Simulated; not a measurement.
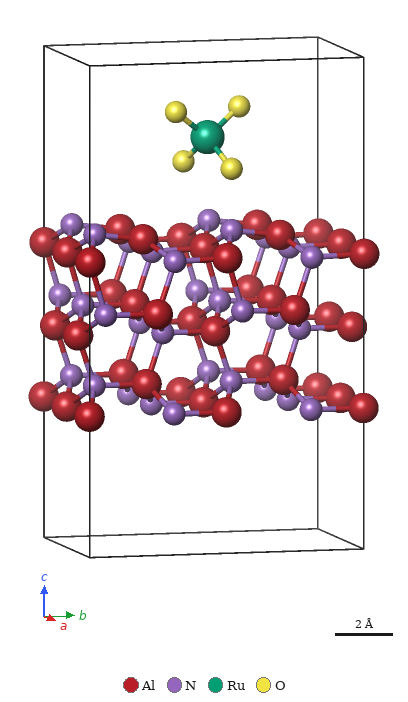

**Figure 1.** The starting structure (ball-and-stick view of the cell of the calculation, with the vacuum cut short, seen slightly off an axis). An atom can appear more than once, as a periodic image.

**Al24RuN24O4: geometry relaxation (part 1 of 6)**

System: Al24RuN24O4 (slab, 53 atoms in the cell).
Method: DFT PBE+D3(BJ), scalar-relativistic, plane waves, PAW, no spin polarisation.

The structure derives from an entry of the Crystallography Open Database. The input holds or restrains some coordinates. Forces given for the steps count only the free coordinates. It belongs to a series of runs on one base structure; here: 1 RuO4 a cell, flat, over a top N site.

Output:
```
Engine: dft, aarch64-unknown-linux-gnu
Pseudopotentials: kind: paw
Pseudopotential: Al, paw, valence charge 3, recommended cutoff 420 eV (normal), Al.paw
Pseudopotential: N, paw, valence charge 5, recommended cutoff 420 eV (normal), N.paw
Pseudopotential: Ru, paw, valence charge 16, recommended cutoff 420 eV (normal), Ru.paw
Pseudopotential: O, paw, valence charge 6, recommended cutoff 420 eV (normal), O.paw
Functional definition: PBE
  parameter kappa = 0.804
  parameter beta = 0.06672455060314922
  exchange = pbe_x(kappa = kappa, mu = beta*pi^2/3)
  correlation = pbe_c(beta = beta)
Crystal: 53 atoms, lattice volume = 1625.998 Å³
Basis set: ecut = 420 eV, 31843 PW (Γ), exchange–correlation on 90×144×360 points (8 copies of the dense FFT grid, shifted against one another)
Bands: 169, of which v1, the nominal top of the filled ones, is band 116 counted from 1 (115 counted from 0)
Symmetry: 1 space group operations
Space group: P1 (ITA 1), of the structure as read, at distance tolerance 1.2e-4 Å
k-points: 4 of 6 (time reversal used)
Non-local potential: Al, projectors of the file, l = 0: 2, l = 1: 2, l = 2: 1
Non-local potential: N, projectors of the file, l = 0: 2, l = 1: 2, l = 2: 1
Non-local potential: Ru, projectors of the file, l = 0: 3, l = 1: 2, l = 2: 2, l = 3: 1
Non-local potential: O, projectors of the file, l = 0: 2, l = 1: 2, l = 2: 1
PAW form: soft (Blöchl's): semilocal exchange-correlation on the pseudo side does not see the compensation charge
PAW one-centre angular grid: Al, 110 points (default); XC on 64 Gauss nodes
PAW one-centre angular grid: N, 110 points (default); XC on 64 Gauss nodes
PAW one-centre angular grid: Ru, 590 points (default); XC on 64 Gauss nodes
PAW one-centre angular grid: O, 110 points (default); XC on 64 Gauss nodes
Initial density: superposition of atomic densities (neutral atoms: chi_scale 0, normalization atom), corrected by the library's trained network
Initial wavefunctions: pseudopotential atomic-orbital guess
Functional: x = pbe(κ = 0.804, μ = 0.2195149727645171), c = pbe(β = 0.06672455060314922)
SCF iter   1: F=—  HF=-30315.299287 eV  |F-HF|=—  |Δ(HF+E_count)|=         —  Δρ=6.80e-3  dr2=1.10e0  ethr=1.77e-3  p=-0.510 e·Å  D=-5.67e-2 V/Å  ΔV_dip=1.49 eV  dr2_dipole=1.59e-2  V_vac-E_F(+/−)=5.80/4.31 eV  ⟨swp⟩=7.0  Hψ=3450  notcnv=0  defer=145
efield: sawtooth ramp at fractional position 0.9825 (placed from the atoms, in the widest stretch of the axis that holds none; the zero of the levels goes with the place), width 0.0400; the density the first Hamiltonian is built on has a dipole p = -0.510 e·Å; the dipole correction subtracts the counter field D = -5.67e-2 V/Å, which shifts the + side's vacuum level by +1.49 eV against the − side's; the planar-averaged density in the ramp window peaks in size at 8.3e-6 e/Å³
preconditioner: auto → Resta (q_TF=auto, 1.972 Å⁻¹)  ε∞=2.4  [insulator: Δε(μ)=1.097 eV  Ē_g=11.500 eV  σ=0.050 eV  W_gap=1.00  n_scr=200 (ndim 8)  ℏωp=13.8 eV  f_vac=0.579  D(μ)=0.00/eV (n_scr^D=0)  ε∞_Penn≈2.4  vacuum switching on, ρ_ref=9.6e-3 e/Å³]
SCF iter   2: F=—  HF=-30315.645743 eV  |F-HF|=—  |Δ(HF+E_count)|=   3.46e-1  Δρ=1.42e-2  dr2=4.57e0  ethr=4.76e-4  p=-0.727 e·Å  D=-8.09e-2 V/Å  ΔV_dip=2.12 eV  dr2_dipole=1.43e-1  V_vac-E_F(+/−)=6.36/4.24 eV  ⟨swp⟩=3.0  Hψ=1281  notcnv=0  defer=188  recentre
SCF iter   3: F=—  HF=-30315.173173 eV  |F-HF|=—  |Δ(HF+E_count)|=   4.73e-1  Δρ=2.29e-3  dr2=9.68e-2  ethr=4.76e-4  p=-0.542 e·Å  D=-6.04e-2 V/Å  ΔV_dip=1.59 eV  dr2_dipole=3.10e-3  V_vac-E_F(+/−)=5.95/4.36 eV  ⟨swp⟩=4.0  Hψ=1008  notcnv=0  defer=188
SCF iter   4: F=—  HF=-30315.165133 eV  |F-HF|=—  |Δ(HF+E_count)|=   8.04e-3  Δρ=1.03e-3  dr2=1.54e-2  ethr=4.17e-5  p=-0.583 e·Å  D=-6.48e-2 V/Å  ΔV_dip=1.70 eV  dr2_dipole=2.83e-4  V_vac-E_F(+/−)=6.05/4.34 eV  ⟨swp⟩=2.0  Hψ=1116  notcnv=0  defer=194
SCF iter   5: F=—  HF=-30315.164934 eV  |F-HF|=—  |Δ(HF+E_count)|=   1.99e-4  Δρ=6.38e-4  dr2=9.97e-3  ethr=6.63e-6  p=-0.578 e·Å  D=-6.43e-2 V/Å  ΔV_dip=1.69 eV  dr2_dipole=5.29e-5  V_vac-E_F(+/−)=6.07/4.38 eV  ⟨swp⟩=2.5  Hψ=952  notcnv=0  defer=194
SCF iter   6: F=—  HF=-30315.164034 eV  |F-HF|=—  |Δ(HF+E_count)|=   8.99e-4  Δρ=1.95e-4  dr2=6.84e-4  ethr=4.30e-6  p=-0.580 e·Å  D=-6.46e-2 V/Å  ΔV_dip=1.70 eV  dr2_dipole=1.19e-5  V_vac-E_F(+/−)=6.07/4.37 eV  ⟨swp⟩=2.0  Hψ=818  notcnv=0  defer=194
SCF iter   7: F=—  HF=-30315.164219 eV  |F-HF|=—  |Δ(HF+E_count)|=   1.85e-4  Δρ=2.01e-4  dr2=8.04e-4  ethr=2.95e-7  p=-0.576 e·Å  D=-6.41e-2 V/Å  ΔV_dip=1.68 eV  dr2_dipole=1.34e-6  V_vac-E_F(+/−)=6.06/4.37 eV  ⟨swp⟩=2.0  Hψ=942  notcnv=0  defer=194
SCF iter   8: F=—  HF=-30315.164200 eV  |F-HF|=—  |Δ(HF+E_count)|=   1.89e-5  Δρ=8.46e-5  dr2=1.56e-4  ethr=2.95e-7  p=-0.575 e·Å  D=-6.40e-2 V/Å  ΔV_dip=1.68 eV  dr2_dipole=9.18e-7  V_vac-E_F(+/−)=6.05/4.37 eV  ⟨swp⟩=2.0  Hψ=930  notcnv=0  defer=194
SCF iter   9: F=-30315.164195 eV  HF=-30315.164195 eV  |F-HF|=2.84e-7  |Δ(HF+E_count)|=   4.80e-6  Δρ=2.44e-5  dr2=9.82e-6  ethr=1.72e-8  p=-0.575 e·Å  D=-6.40e-2 V/Å  ΔV_dip=1.68 eV  dr2_dipole=2.68e-9  V_vac-E_F(+/−)=6.05/4.37 eV  ⟨swp⟩=35.5  Hψ=10065  notcnv=0
SCF 1 converged in 9 iterations: F = -30315.164195 eV  dr2 = 9.82e-6
  greatest PAW one-centre occupation: 0.997 electrons in one spin orbital (limit 2), on the Ru atom at site 48 (counted from 0), in its partial waves of l = 0
relax step   1: F+E_penalty+E_count = -30315.16419483 eV  Δ(F+E_penalty+E_count) = +0.000e0 eV  max|allowed force component| = 2.298e0 eV/Å  Δτ_max = 0.0000 Å  (9 SCF iters, dr2 threshold 4.00e-5 eV, accepted)
Initial density: handed on by an earlier stage of this run
Initial wavefunctions: those handed on with the density
iter 1 solved again at ethr=3.46e-4 eV; its pass at ethr=3.10e-3 eV (dr2=8.02e-1 eV) is discarded
SCF iter   1: F=—  HF=-30315.713892 eV  |F-HF|=—  |Δ(HF+E_count)|=         —  Δρ=6.88e-3  dr2=7.69e-1  ethr=3.46e-4  p=-0.575 e·Å  D=-6.40e-2 V/Å  ΔV_dip=1.68 eV  dr2_dipole=2.69e-2  V_vac-E_F(+/−)=6.10/4.42 eV  ⟨swp⟩=2.0  Hψ=2466  notcnv=0  defer=173
efield: sawtooth ramp at fractional position 0.9825 (handed on by an earlier solve), width 0.0400; the density the first Hamiltonian is built on has a dipole p = -0.575 e·Å; the dipole correction subtracts the counter field D = -6.40e-2 V/Å, which shifts the + side's vacuum level by +1.68 eV against the − side's; the planar-averaged density in the ramp window peaks in size at 1.2e-7 e/Å³
preconditioner: auto → Resta (q_TF=auto, 1.972 Å⁻¹)  ε∞=2.4  [insulator: Δε(μ)=1.069 eV  Ē_g=11.453 eV  σ=0.050 eV  W_gap=1.00  n_scr=200 (ndim 8)  ℏωp=13.8 eV  f_vac=0.580  D(μ)=0.00/eV (n_scr^D=0)  ε∞_Penn≈2.4  vacuum switching on, ρ_ref=9.5e-3 e/Å³]
SCF iter   2: F=—  HF=-30315.714680 eV  |F-HF|=—  |Δ(HF+E_count)|=   7.87e-4  Δρ=8.72e-3  dr2=2.15e0  ethr=3.31e-4  p=-0.355 e·Å  D=-3.95e-2 V/Å  ΔV_dip=1.04 eV  dr2_dipole=1.68e-1  V_vac-E_F(+/−)=5.80/4.76 eV  ⟨swp⟩=4.0  Hψ=1284  notcnv=0  defer=174  recentre
SCF iter   3: F=—  HF=-30315.618761 eV  |F-HF|=—  |Δ(HF+E_count)|=   9.59e-2  Δρ=5.07e-3  dr2=5.63e-1  ethr=3.31e-4  p=-0.579 e·Å  D=-6.44e-2 V/Å  ΔV_dip=1.69 eV  dr2_dipole=3.40e-2  V_vac-E_F(+/−)=6.10/4.41 eV  ⟨swp⟩=3.0  Hψ=1286  notcnv=0  defer=161
SCF iter   4: F=—  HF=-30315.537822 eV  |F-HF|=—  |Δ(HF+E_count)|=   8.09e-2  Δρ=1.89e-3  dr2=4.39e-2  ethr=2.43e-4  p=-0.506 e·Å  D=-5.63e-2 V/Å  ΔV_dip=1.48 eV  dr2_dipole=1.06e-3  V_vac-E_F(+/−)=5.98/4.51 eV  ⟨swp⟩=3.0  Hψ=1132  notcnv=0  defer=179
SCF iter   5: F=—  HF=-30315.532089 eV  |F-HF|=—  |Δ(HF+E_count)|=   5.73e-3  Δρ=9.78e-4  dr2=7.17e-3  ethr=1.89e-5  p=-0.494 e·Å  D=-5.50e-2 V/Å  ΔV_dip=1.44 eV  dr2_dipole=2.09e-4  V_vac-E_F(+/−)=5.98/4.54 eV  ⟨swp⟩=2.0  Hψ=948  notcnv=0  defer=179
SCF iter   6: F=—  HF=-30315.532236 eV  |F-HF|=—  |Δ(HF+E_count)|=   1.47e-4  Δρ=3.98e-4  dr2=3.87e-3  ethr=3.09e-6  p=-0.477 e·Å  D=-5.30e-2 V/Å  ΔV_dip=1.39 eV  dr2_dipole=4.25e-4  V_vac-E_F(+/−)=5.96/4.57 eV  ⟨swp⟩=2.0  Hψ=936  notcnv=0  defer=179
SCF iter   7: F=—  HF=-30315.532015 eV  |F-HF|=—  |Δ(HF+E_count)|=   2.21e-4  Δρ=2.24e-4  dr2=9.20e-4  ethr=1.67e-6  p=-0.486 e·Å  D=-5.41e-2 V/Å  ΔV_dip=1.42 eV  dr2_dipole=2.76e-6  V_vac-E_F(+/−)=5.97/4.55 eV  ⟨swp⟩=2.0  Hψ=912  notcnv=0  defer=179
SCF iter   8: F=—  HF=-30315.531966 eV  |F-HF|=—  |Δ(HF+E_count)|=   4.87e-5  Δρ=9.86e-5  dr2=1.99e-4  ethr=3.96e-7  p=-0.486 e·Å  D=-5.41e-2 V/Å  ΔV_dip=1.42 eV  dr2_dipole=1.83e-6  V_vac-E_F(+/−)=5.97/4.55 eV  ⟨swp⟩=2.2  Hψ=913  notcnv=0  defer=179
SCF iter   9: F=-30315.531954 eV  HF=-30315.531959 eV  |F-HF|=4.94e-6  |Δ(HF+E_count)|=   7.82e-6  Δρ=4.69e-5  dr2=2.56e-5  ethr=4.31e-8  p=-0.486 e·Å  D=-5.41e-2 V/Å  ΔV_dip=1.42 eV  dr2_dipole=1.04e-6  V_vac-E_F(+/−)=5.97/4.55 eV  ⟨swp⟩=28.5  Hψ=8390  notcnv=0
SCF 2 converged in 9 iterations: F = -30315.531954 eV  dr2 = 2.56e-5
[... from here on the iterations of each SCF are left out, up to the last one ...]
relax step   2: F+E_penalty+E_count = -30315.53195363 eV  Δ(F+E_penalty+E_count) = -3.678e-1 eV  max|allowed force component| = 4.229e-1 eV/Å  Δτ_max = 0.1946 Å  (9 SCF iters, dr2 threshold 1.00e-4 eV, accepted)
[... from here on the SCF iterations and repeated set-up lines of each step are left out, up to the last step ...]
SCF 3 converged in 10 iterations: F = -30315.647716 eV  dr2 = 1.98e-6
relax step   3: F+E_penalty+E_count = -30315.64771563 eV  Δ(F+E_penalty+E_count) = -1.158e-1 eV  max|allowed force component| = 4.820e-1 eV/Å  Δτ_max = 0.1985 Å  (10 SCF iters, dr2 threshold 1.12e-5 eV, accepted)
SCF 4 converged in 10 iterations: F = -30315.732571 eV  dr2 = 2.13e-6
relax step   4: F+E_penalty+E_count = -30315.73257052 eV  Δ(F+E_penalty+E_count) = -8.485e-2 eV  max|allowed force component| = 4.790e-1 eV/Å  Δτ_max = 0.1941 Å  (10 SCF iters, dr2 threshold 1.45e-5 eV, accepted)
SCF 5 converged in 8 iterations: F = -30315.807965 eV  dr2 = 3.10e-5
relax step   5: F+E_penalty+E_count = -30315.80796479 eV  Δ(F+E_penalty+E_count) = -7.539e-2 eV  max|allowed force component| = 4.415e-1 eV/Å  Δτ_max = 0.1967 Å  (8 SCF iters, dr2 threshold 1.00e-4 eV, accepted)
SCF 6 converged in 8 iterations: F = -30315.877484 eV  dr2 = 1.92e-5
relax step   6: F+E_penalty+E_count = -30315.87748439 eV  Δ(F+E_penalty+E_count) = -6.952e-2 eV  max|allowed force component| = 3.931e-1 eV/Å  Δτ_max = 0.1950 Å  (8 SCF iters, dr2 threshold 1.00e-4 eV, accepted)
SCF 7 converged in 8 iterations: F = -30315.941236 eV  dr2 = 3.60e-5
relax step   7: F+E_penalty+E_count = -30315.94123582 eV  Δ(F+E_penalty+E_count) = -6.375e-2 eV  max|allowed force component| = 3.169e-1 eV/Å  Δτ_max = 0.1949 Å  (8 SCF iters, dr2 threshold 1.00e-4 eV, accepted)
SCF 8 converged in 8 iterations: F = -30316.004211 eV  dr2 = 4.77e-5
relax step   8: F+E_penalty+E_count = -30316.00421071 eV  Δ(F+E_penalty+E_count) = -6.297e-2 eV  max|allowed force component| = 2.321e-1 eV/Å  Δτ_max = 0.1949 Å  (8 SCF iters, dr2 threshold 6.52e-5 eV, accepted)
SCF 9 converged in 9 iterations: F = -30316.070522 eV  dr2 = 1.60e-5
relax step   9: F+E_penalty+E_count = -30316.07052183 eV  Δ(F+E_penalty+E_count) = -6.631e-2 eV  max|allowed force component| = 1.622e-1 eV/Å  Δτ_max = 0.1949 Å  (9 SCF iters, dr2 threshold 2.89e-5 eV, accepted)
SCF 10 converged in 8 iterations: F = -30316.144683 eV  dr2 = 6.13e-6
relax step  10: F+E_penalty+E_count = -30316.14468320 eV  Δ(F+E_penalty+E_count) = -7.416e-2 eV  max|allowed force component| = 2.086e-1 eV/Å  Δτ_max = 0.1950 Å  (8 SCF iters, dr2 threshold 1.29e-5 eV, accepted)
SCF 11 converged in 9 iterations: F = -30316.249403 eV  dr2 = 1.17e-5
relax step  11: F+E_penalty+E_count = -30316.24940311 eV  Δ(F+E_penalty+E_count) = -1.047e-1 eV  max|allowed force component| = 3.719e-1 eV/Å  Δτ_max = 0.1961 Å  (9 SCF iters, dr2 threshold 2.13e-5 eV, accepted)
SCF 12 converged in 9 iterations: F = -30316.338644 eV  dr2 = 4.02e-5
relax step  12: F+E_penalty+E_count = -30316.33864357 eV  Δ(F+E_penalty+E_count) = -8.924e-2 eV  max|allowed force component| = 5.645e-1 eV/Å  Δτ_max = 0.1948 Å  (9 SCF iters, dr2 threshold 1.00e-4 eV, accepted)
SCF 13 converged in 8 iterations: F = -30316.440580 eV  dr2 = 2.20e-5
relax step  13: F+E_penalty+E_count = -30316.44058049 eV  Δ(F+E_penalty+E_count) = -1.019e-1 eV  max|allowed force component| = 3.265e-1 eV/Å  Δτ_max = 0.2000 Å  (8 SCF iters, dr2 threshold 1.00e-4 eV, accepted)
SCF 14 converged in 8 iterations: F = -30316.533009 eV  dr2 = 2.10e-5
relax step  14: F+E_penalty+E_count = -30316.53300949 eV  Δ(F+E_penalty+E_count) = -9.243e-2 eV  max|allowed force component| = 2.946e-1 eV/Å  Δτ_max = 0.1948 Å  (8 SCF iters, dr2 threshold 3.56e-5 eV, accepted)
SCF 15 converged in 9 iterations: F = -30316.603231 eV  dr2 = 7.07e-6
relax step  15: F+E_penalty+E_count = -30316.60323099 eV  Δ(F+E_penalty+E_count) = -7.022e-2 eV  max|allowed force component| = 2.624e-1 eV/Å  Δτ_max = 0.1948 Å  (9 SCF iters, dr2 threshold 2.90e-5 eV, accepted)
SCF 16 converged in 8 iterations: F = -30316.660361 eV  dr2 = 1.90e-5
relax step  16: F+E_penalty+E_count = -30316.66036143 eV  Δ(F+E_penalty+E_count) = -5.713e-2 eV  max|allowed force component| = 2.240e-1 eV/Å  Δτ_max = 0.1948 Å  (8 SCF iters, dr2 threshold 5.46e-5 eV, accepted)
SCF 17 converged in 8 iterations: F = -30316.705904 eV  dr2 = 1.73e-5
relax step  17: F+E_penalty+E_count = -30316.70590360 eV  Δ(F+E_penalty+E_count) = -4.554e-2 eV  max|allowed force component| = 1.514e-1 eV/Å  Δτ_max = 0.1942 Å  (8 SCF iters, dr2 threshold 3.66e-5 eV, accepted)
SCF 18 converged in 8 iterations: F = -30316.734708 eV  dr2 = 9.79e-6
relax step  18: F+E_penalty+E_count = -30316.73470819 eV  Δ(F+E_penalty+E_count) = -2.880e-2 eV  max|allowed force component| = 2.258e-1 eV/Å  Δτ_max = 0.2000 Å  (8 SCF iters, dr2 threshold 1.05e-5 eV, accepted)
SCF 19 converged in 9 iterations: F = -30316.754767 eV  dr2 = 4.59e-6
relax step  19: F+E_penalty+E_count = -30316.75476660 eV  Δ(F+E_penalty+E_count) = -2.006e-2 eV  max|allowed force component| = 1.892e-1 eV/Å  Δτ_max = 0.1930 Å  (9 SCF iters, dr2 threshold 2.33e-5 eV, accepted)
SCF 20 converged in 8 iterations: F = -30316.767721 eV  dr2 = 5.44e-6
relax step  20: F+E_penalty+E_count = -30316.76772084 eV  Δ(F+E_penalty+E_count) = -1.295e-2 eV  max|allowed force component| = 1.856e-1 eV/Å  Δτ_max = 0.1911 Å  (8 SCF iters, dr2 threshold 2.51e-5 eV, accepted)
SCF 21 converged in 8 iterations: F = -30316.779025 eV  dr2 = 1.07e-5
relax step  21: F+E_penalty+E_count = -30316.77902500 eV  Δ(F+E_penalty+E_count) = -1.130e-2 eV  max|allowed force component| = 1.812e-1 eV/Å  Δτ_max = 0.1954 Å  (8 SCF iters, dr2 threshold 2.42e-5 eV, accepted)
SCF 22 converged in 8 iterations: F = -30316.806972 eV  dr2 = 8.27e-6
relax step  22: F+E_penalty+E_count = -30316.80697233 eV  Δ(F+E_penalty+E_count) = -2.795e-2 eV  max|allowed force component| = 2.430e-1 eV/Å  Δτ_max = 0.1966 Å  (8 SCF iters, dr2 threshold 3.13e-5 eV, accepted)
SCF 23 converged in 8 iterations: F = -30316.853362 eV  dr2 = 1.48e-5
relax step  23: F+E_penalty+E_count = -30316.85336171 eV  Δ(F+E_penalty+E_count) = -4.639e-2 eV  max|allowed force component| = 3.048e-1 eV/Å  Δτ_max = 0.1935 Å  (8 SCF iters, dr2 threshold 5.63e-5 eV, accepted)
SCF 24 converged in 8 iterations: F = -30316.907961 eV  dr2 = 9.69e-6
relax step  24: F+E_penalty+E_count = -30316.90796108 eV  Δ(F+E_penalty+E_count) = -5.460e-2 eV  max|allowed force component| = 2.428e-1 eV/Å  Δτ_max = 0.1938 Å  (8 SCF iters, dr2 threshold 9.29e-5 eV, accepted)
SCF 25 converged in 10 iterations: F = -30316.966384 eV  dr2 = 3.32e-5
relax step  25: F+E_penalty+E_count = -30316.96638362 eV  Δ(F+E_penalty+E_count) = -5.842e-2 eV  max|allowed force component| = 2.734e-1 eV/Å  Δτ_max = 0.1958 Å  (10 SCF iters, dr2 threshold 3.74e-5 eV, accepted)
SCF 26 converged in 10 iterations: F = -30317.035052 eV  dr2 = 3.63e-5
relax step  26: F+E_penalty+E_count = -30317.03505156 eV  Δ(F+E_penalty+E_count) = -6.867e-2 eV  max|allowed force component| = 3.698e-1 eV/Å  Δτ_max = 0.1950 Å  (10 SCF iters, dr2 threshold 4.74e-5 eV, accepted)
SCF 27 converged in 8 iterations: F = -30317.124000 eV  dr2 = 2.21e-5
relax step  27: F+E_penalty+E_count = -30317.12399998 eV  Δ(F+E_penalty+E_count) = -8.895e-2 eV  max|allowed force component| = 3.018e0 eV/Å  Δτ_max = 0.1949 Å  (8 SCF iters, dr2 threshold 1.00e-4 eV, accepted)
SCF 28 converged in 8 iterations: F = -30317.168891 eV  dr2 = 6.21e-5
relax step  28: F+E_penalty+E_count = -30317.16889066 eV  Δ(F+E_penalty+E_count) = -4.489e-2 eV  max|allowed force component| = 1.584e0 eV/Å  Δτ_max = 0.1952 Å  (8 SCF iters, dr2 threshold 1.00e-4 eV, accepted)
SCF 29 converged in 11 iterations: F = -30317.410952 eV  dr2 = 6.82e-6
relax step  29: F+E_penalty+E_count = -30317.41095210 eV  Δ(F+E_penalty+E_count) = -2.421e-1 eV  max|allowed force component| = 1.052e0 eV/Å  Δτ_max = 0.1974 Å  (11 SCF iters, dr2 threshold 1.00e-4 eV, accepted)
SCF 30 converged in 11 iterations: F = -30317.699982 eV  dr2 = 5.75e-5
```

Cost: the PBE+D3(BJ) relaxation behind this (53 atoms in its input) took 40 min of wall time on 4 threads of Arm Neoverse V2, with a peak memory of 4.2 GiB. Command: `dft run input.yaml --threads 4 --pin off --max-ram 10240MiB --backend cpu --events-out ev --progress --plain --runs-dir out`. The host was shared with other jobs. The program was a development build.
